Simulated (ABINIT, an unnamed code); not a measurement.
**W (Tungsten): electron-phonon coupling**

How strong is the electron-phonon coupling in W (Tungsten)?

Calculated with ABINIT 10.8.3; DFT PBE, scalar-relativistic, plane waves, PseudoDojo norm-conserving pseudopotentials.

### Step 1. The structure

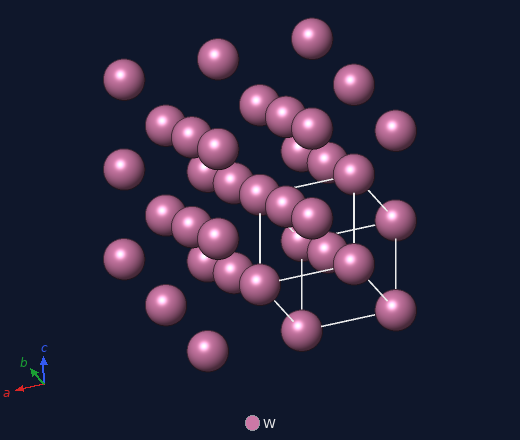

The starting structure, seen from a free direction (tungsten pink). 2×2×2 cells are drawn. This picture shows the conventional cell, with its axes. Some periodic images of atoms are drawn too.

### Step 2. A first look

A first run with smearing and empty bands tells whether the crystal has a gap, which decides between fixed occupations and smearing later on.

Input file probe.abi:

```
# ground state
tolvrs 1.0d-08
prtden 1
prtwf 1

# basis, mesh and filling
ecut 31.0
ngkpt 8 8 8
nshiftk 1
shiftk 0.0 0.0 0.0
istwfk *1
occopt 7
tsmear 0.005
nband 13
nstep 100
diemac 9.0
prtebands 0
prtgsr 0

# cell and atoms
acell 3*1.0 Angstrom
rprim 
    -1.582345 1.582345 1.582345
    1.582345 -1.582345 1.582345
    1.582345 1.582345 -1.582345
ntypat 1
znucl 74
natom 1
typat 1
xred 
    0.0 0.0 0.0
pp_dirpath "./pseudo"
pseudos "W.upf"
```

Launch:

```bash
> OMP_NUM_THREADS=1 mpirun -n 16 abinit probe.abi > probe.log
```

Numbers of over 12 decimals in the logs are rounded to 6 here.

probe.abo, the main output file:

```text
[banners, grids, parts of the stress and lines that vanish by symmetry left out]
- input  file    -> probe.abi
- output file    -> probe.abo
- root for input  files -> probei
[...]
Symmetries : space group Im -3 m (#229); Bravais cI (body-center cubic)
[...]
mpw =         935          nfft =       19683          nkpt =          29
[...]
== DATASET  1 ==================================================================
[...]
-    --> not optimal distribution: autoparal keyword recommended in input file <--
[...]
cutoff_energies: {ecut:  31.0, pawecutdg:  -1.0, }
[...]
ETOT  1  -75.830589658955    -7.583E+01 6.805E-01 2.028E+01
 ETOT  2  -75.852077801496    -2.149E-02 1.913E-02 2.593E+00
 ETOT  3  -75.852754601828    -6.768E-04 1.448E-03 1.071E-03
 ETOT  4  -75.852755028419    -4.266E-07 2.020E-03 1.082E-05
 ETOT  5  -75.852755031243    -2.825E-09 5.555E-04 1.166E-08
 ETOT  6  -75.852755031244    -1.222E-12 6.106E-04 1.001E-10
 At SCF step    6       vres2   =  1.00E-10 < tolvrs=  1.00E-08 =>converged.
[...]
sigma(1 1)= -2.02058245E-04  sigma(3 2)=  0.00000000E+00
  sigma(2 2)= -2.02058245E-04  sigma(3 1)=  0.00000000E+00
  sigma(3 3)= -2.02058245E-04  sigma(2 1)=  0.00000000E+00
[...]
convergence: {deltae: -1.222E-12, res2:  1.001E-10, residm:  6.106E-04, diffor: null, }
etotal    :  -7.58527550E+01
[...]
sigma(1 1)= -2.02058245E-04  sigma(3 2)=  0.00000000E+00
  sigma(2 2)= -2.02058245E-04  sigma(3 1)=  0.00000000E+00
  sigma(3 3)= -2.02058245E-04  sigma(2 1)=  0.00000000E+00
[...]
- sigma(1 1)= -5.94475880E+00  sigma(3 2)=  0.00000000E+00
- sigma(2 2)= -5.94475880E+00  sigma(3 1)=  0.00000000E+00
- sigma(3 3)= -5.94475880E+00  sigma(2 1)=  0.00000000E+00
[...]
fcart     -0.0000000000E+00 -0.0000000000E+00 -0.0000000000E+00
           strten     -2.0205824464E-04 -2.0205824464E-04 -2.0205824464E-04
================================================================================

[key lines of the parts left out:]
pressure_GPa:   5.9448E+00
```

Wall time 2.1 s (16 MPI ranks of Arm Neoverse V2, shared host); 31 s of CPU time.

Read from the output:

```yaml
volume_per_atom: 15.85 Å³
pressure: 5.945 GPa
gap_on_the_k_mesh: 0 eV
```

No gap opens on this mesh, so smearing is kept; the printed pressure holds the stress of the finite basis too.

### Step 3. Relaxing the cell and atoms

The harmonic expansion needs vanishing forces, and a free crystal bears no stress, so cell and atoms are brought to rest. Stress is more sensitive to the basis than forces are: the last 3 Ha under the cutoff are smoothed with ecutsm, and the cutoff is raised above that of the later runs.

Input file relax.abi:

```
# relaxation
ionmov 2
optcell 2
dilatmx 1.08
ntime 40
tolmxf 1.0d-05
tolvrs 1.0d-14
prtwf 0
prtden 0
chksymtnons 0

# basis, mesh and filling
ecut 39.0
ecutsm 3.0
ngkpt 12 12 12
nshiftk 1
shiftk 0.0 0.0 0.0
istwfk *1
occopt 7
tsmear 0.01
nband 13
nstep 100
diemac 1000000.0
prtebands 0
prtgsr 0

# cell and atoms
acell 3*1.0 Angstrom
rprim 
    -1.582345 1.582345 1.582345
    1.582345 -1.582345 1.582345
    1.582345 1.582345 -1.582345
ntypat 1
znucl 74
natom 1
typat 1
xred 
    0.0 0.0 0.0
pp_dirpath "./pseudo"
pseudos "W.upf"
```

Launch:

```bash
> OMP_NUM_THREADS=1 mpirun -n 16 abinit relax.abi > relax.log
```

relax.abo, the main output file:

```text
[banners, grids, parts of the stress and lines that vanish by symmetry left out]
- input  file    -> relax.abi
- output file    -> relax.abo
- root for input  files -> relaxi
[...]
Symmetries : space group Im -3 m (#229); Bravais cI (body-center cubic)
[...]
mpw =        1589          nfft =       32768          nkpt =          72
[...]
== DATASET  1 ==================================================================
[...]
cutoff_energies: {ecut:  39.0, pawecutdg:  -1.0, }
[...]
ETOT  1  -75.825648583156    -7.583E+01 5.554E-01 3.503E+01
 ETOT  2  -75.852580455610    -2.693E-02 1.407E-02 3.828E+00
 ETOT  3  -75.853195276888    -6.148E-04 4.502E-03 1.514E-03
 ETOT  4  -75.853195603594    -3.267E-07 2.033E-03 1.967E-05
 ETOT  5  -75.853195606834    -3.241E-09 6.701E-04 9.113E-08
[...]
At SCF step    8       vres2   =  8.94E-16 < tolvrs=  1.00E-14 =>converged.
[...]
sigma(1 1)= -1.96869768E-04  sigma(3 2)=  0.00000000E+00
  sigma(2 2)= -1.96869768E-04  sigma(3 1)=  0.00000000E+00
  sigma(3 3)= -1.96869768E-04  sigma(2 1)=  0.00000000E+00
[...]
convergence: {deltae: -6.821E-13, res2:  8.945E-16, residm:  5.850E-04, diffor: null, }
etotal    :  -7.58531956E+01
[...]
ETOT  1  -75.852575100151    -7.585E+01 4.978E-04 5.147E+00
[...]
At SCF step    8       vres2   =  5.91E-17 < tolvrs=  1.00E-14 =>converged.
[...]
sigma(1 1)= -8.25331503E-06  sigma(3 2)=  0.00000000E+00
  sigma(2 2)= -8.25331503E-06  sigma(3 1)=  0.00000000E+00
  sigma(3 3)= -8.25331503E-06  sigma(2 1)=  0.00000000E+00
[...]
convergence: {deltae:  7.105E-13, res2:  5.910E-17, residm:  4.759E-05, diffor: null, }
etotal    :  -7.58533885E+01
[...]
ETOT  1  -75.853387168709    -7.585E+01 2.583E-05 1.031E-02
[...]
At SCF step    7       vres2   =  5.88E-17 < tolvrs=  1.00E-14 =>converged.
[...]
sigma(1 1)= -1.78448713E-07  sigma(3 2)=  0.00000000E+00
  sigma(2 2)= -1.78448713E-07  sigma(3 1)=  0.00000000E+00
  sigma(3 3)= -1.78448713E-07  sigma(2 1)=  0.00000000E+00
[...]
convergence: {deltae: -1.037E-12, res2:  5.877E-17, residm:  5.664E-07, diffor: null, }
etotal    :  -7.58533888E+01
[...]
ETOT  1  -75.853388822334    -7.585E+01 2.994E-07 5.043E-06
[...]
ETOT  4  -75.853388823143     5.542E-13 8.399E-08 2.964E-12
 ETOT  5  -75.853388823143     3.837E-13 3.181E-07 3.406E-15
 At SCF step    5       vres2   =  3.41E-15 < tolvrs=  1.00E-14 =>converged.
[...]
sigma(1 1)= -1.92753282E-10  sigma(3 2)=  0.00000000E+00
  sigma(2 2)= -1.92753273E-10  sigma(3 1)=  0.00000000E+00
  sigma(3 3)= -1.92753282E-10  sigma(2 1)=  0.00000000E+00
[...]
convergence: {deltae:  3.837E-13, res2:  3.406E-15, residm:  3.181E-07, diffor: null, }
etotal    :  -7.58533888E+01
[...]
At Broyd/MD step   4, gradients are converged :
[...]
sigma(1 1)= -1.92753282E-10  sigma(3 2)=  0.00000000E+00
  sigma(2 2)= -1.92753273E-10  sigma(3 1)=  0.00000000E+00
  sigma(3 3)= -1.92753282E-10  sigma(2 1)=  0.00000000E+00
[...]
- sigma(1 1)= -5.67099735E-06  sigma(3 2)=  0.00000000E+00
- sigma(2 2)= -5.67099709E-06  sigma(3 1)=  0.00000000E+00
- sigma(3 3)= -5.67099735E-06  sigma(2 1)=  0.00000000E+00
[...]
fcart     -0.0000000000E+00 -0.0000000000E+00 -0.0000000000E+00
           strten     -1.9275328209E-10 -1.9275327341E-10 -1.9275328209E-10
================================================================================

[key lines of the parts left out:]
pressure_GPa:   5.6710E-06
Total energy (etotal) [Ha]= -7.58533888231430E+01
```

It took 8.2 s on 16 MPI ranks.

The steps of the relaxation:

| step | energy less that of the first step (eV) | largest force (eV/Å) | volume (Å³) |
| --- | --- | --- | --- |
| 1 | 0.0000 | 0.0000 | 15.85 |
| 2 | -0.0052 | 0.0000 | 16.13 |
| 3 | -0.0053 | 0.0000 | 16.14 |
| 4 | -0.0053 | 0.0000 | 16.14 |

| conventional cell, symmetrised | before | after | change |
| --- | --- | --- | --- |
| a (Å) | 3.165 | 3.184 | +0.6 % |
| b (Å) | 3.165 | 3.184 | +0.6 % |
| c (Å) | 3.165 | 3.184 | +0.6 % |
| volume (Å³/atom) | 15.85 | 16.14 | +1.9 % |

The relaxed structure:

```xyz
1
Lattice="-1.5921 1.5921 1.5921 1.5921 -1.5921 1.5921 1.5921 1.5921 -1.5921" Properties=species:S:1:pos:R:3 pbc="T T T"
W     0.0000    0.0000    0.0000
```

Read from the output:

```yaml
volume_per_atom: 16.14 Å³
pressure: 5.67e-6 GPa
```

The volume changes by +1.9 % in this run and stands +1.9 % from the first cell.

### Step 4. Ground state

The response is built on these wavefunctions, so the potential is converged far more tightly than an energy would need. Smearing stays on, as the first look found no gap above 0.3 eV.

Input file gs.abi:

```
# ground state
tolvrs 1.0d-16
prtden 1
prtwf 1

# basis, mesh and filling
ecut 31.0
ngkpt 12 12 12
nshiftk 1
shiftk 0.0 0.0 0.0
istwfk *1
occopt 7
tsmear 0.01
nband 13
nstep 100
diemac 1000000.0
prtebands 0
prtgsr 0

# cell and atoms
acell 3*1.0 Angstrom
rprim 
    -1.592116235 1.592116235 1.592116235
    1.592116235 -1.592116235 1.592116235
    1.592116235 1.592116235 -1.592116235
ntypat 1
znucl 74
natom 1
typat 1
xred 
    0.0 0.0 0.0
pp_dirpath "./pseudo"
pseudos "W.upf"
```

Launch:

```bash
> OMP_NUM_THREADS=1 mpirun -n 16 abinit gs.abi > gs.log
```

gs.abo, the main output file:

```text
[banners, grids, parts of the stress and lines that vanish by symmetry left out]
- input  file    -> gs.abi
- output file    -> gs.abo
- root for input  files -> gsi
[...]
Symmetries : space group Im -3 m (#229); Bravais cI (body-center cubic)
[...]
mpw =         935          nfft =       27000          nkpt =          72
[...]
== DATASET  1 ==================================================================
[...]
cutoff_energies: {ecut:  31.0, pawecutdg:  -1.0, }
[...]
ETOT  1  -75.827541193838    -7.583E+01 2.628E-01 2.994E+01
 ETOT  2  -75.852619082928    -2.508E-02 1.824E-01 3.345E+00
 ETOT  3  -75.853280824326    -6.617E-04 1.693E-02 1.317E-03
 ETOT  4  -75.853281270303    -4.460E-07 2.568E-03 1.746E-05
 ETOT  5  -75.853281273823    -3.521E-09 3.981E-04 8.908E-08
 ETOT  6  -75.853281273839    -1.542E-11 6.160E-04 2.338E-11
 ETOT  7  -75.853281273838     9.237E-13 2.596E-04 1.712E-13
 ETOT  8  -75.853281273838    -8.384E-13 2.368E-04 3.882E-15
 ETOT  9  -75.853281273838     8.384E-13 1.612E-04 6.196E-18
 At SCF step    9       vres2   =  6.20E-18 < tolvrs=  1.00E-16 =>converged.
[...]
sigma(1 1)=  7.70808833E-06  sigma(3 2)=  0.00000000E+00
  sigma(2 2)=  7.70808833E-06  sigma(3 1)=  0.00000000E+00
  sigma(3 3)=  7.70808833E-06  sigma(2 1)=  0.00000000E+00
[...]
convergence: {deltae:  8.384E-13, res2:  6.196E-18, residm:  1.612E-04, diffor: null, }
etotal    :  -7.58532813E+01
[...]
sigma(1 1)=  7.70808833E-06  sigma(3 2)=  0.00000000E+00
  sigma(2 2)=  7.70808833E-06  sigma(3 1)=  0.00000000E+00
  sigma(3 3)=  7.70808833E-06  sigma(2 1)=  0.00000000E+00
[...]
- sigma(1 1)=  2.26779788E-01  sigma(3 2)=  0.00000000E+00
- sigma(2 2)=  2.26779788E-01  sigma(3 1)=  0.00000000E+00
- sigma(3 3)=  2.26779788E-01  sigma(2 1)=  0.00000000E+00
[...]
fcart     -0.0000000000E+00 -0.0000000000E+00 -0.0000000000E+00
           strten      7.7080883266E-06  7.7080883266E-06  7.7080883266E-06
================================================================================

[key lines of the parts left out:]
pressure_GPa:  -2.2678E-01
```

Run time: 3.5 s. Hardware: 16 MPI ranks; 54 s of CPU time.

This step gave:

* pressure: -0.2268 GPa

The cell stands at -0.23 GPa: the relaxation ran with a smoothed and higher cutoff, and the difference is a stress of the finite basis.

(Continued in part 2 of 7.)

[Host names and launcher messages were left out of these logs when they were recorded.]

[Logs are printed without paths, hosts, clocks, repeated set-up lines and the standing remarks that a program may print on its own settings, such as how far it seeks lower states.]

[Hosts, paths, dates, database ids (printed as entryN), source tags and the programs' standing remarks are cut or masked in the printed files.]
